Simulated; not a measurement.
# Reflection and absorption of AgI

AgI in the cubic space group F4̄3m, with a = 6.473 Å. The program computed the response with PBE, for independent particles, on a mesh of 4 × 4 × 4 k-points, with Gaussian lines of 0.25 eV full width. The curves follow from the dielectric function.

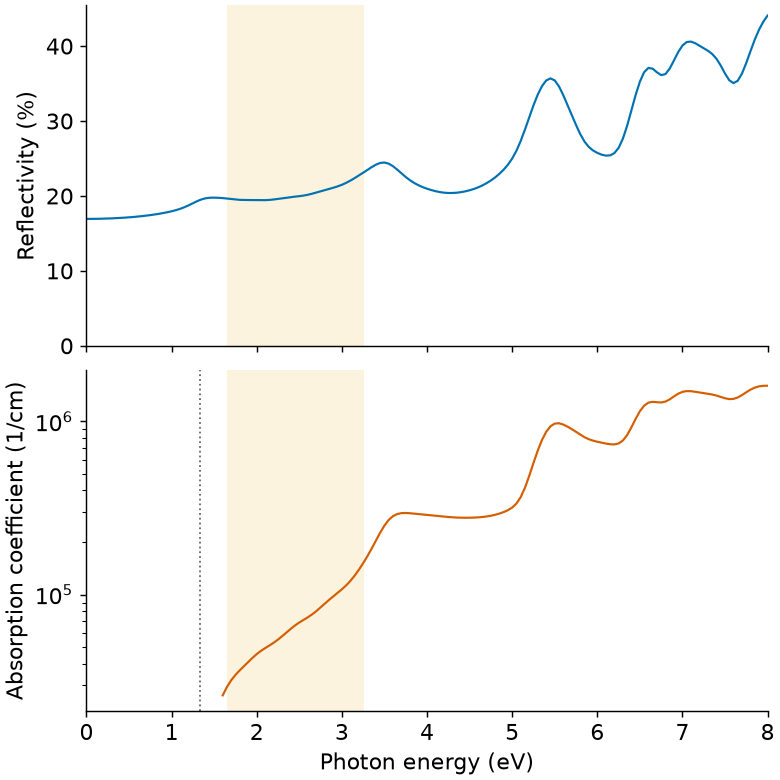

At normal incidence a surface in air reflects 18.0 % of light of 1.0 eV. The dotted line marks the smallest vertical gap on the mesh, 1.34 eV. The absorption curve is drawn from 1.6 eV on, since nearer the gap the width of the lines shapes it. At 2.5 eV the coefficient is 69000 per cm, so the intensity falls to 1/e within 145 nm. Visible light is shaded.

Weak waves in the curves can still stem from the k-mesh. The attraction between electron and hole is left out; it would move strength to lower energies. Local fields are left out too. PBE as a rule gives too small a gap, while the missing spin–orbit coupling, sizeable for I, as a rule widens it.

The run (SCF and optical response, PBE, AgI, 2 atoms, k-mesh 6×6×6, cutoff 420 eV, dense mesh 4×4×4) took 3.6 s on 4 threads of Arm Neoverse V2, shared host.
